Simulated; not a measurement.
# Rh₂S₃ seen along its three axes

Rh₂S₃ in the trigonal space group R3̄c; a = 6.005 Å and c = 15.882 Å. This is the relaxed structure, by PBE.

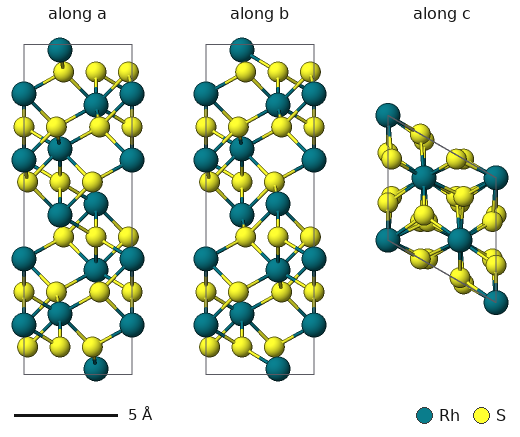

Down c the outline of the cell is a rhombus with angles of 60° and 120°, 6.01 Å on a side. The other two views show the cell's height c = 15.88 Å.

Atoms that lie behind one another merge in such a view: the 46 balls drawn show at 36 places down a, 36 places down b and 28 places down c.

The run says nothing on whether this crystal structure is the stable one.

Measured cost: 19 s on 1 thread of AMD EPYC 9R45 (Zen 5), shared host (cell relaxation, PBE, Rh2S3, 10 atoms, k-mesh 6×6×6, cutoff 420 eV).
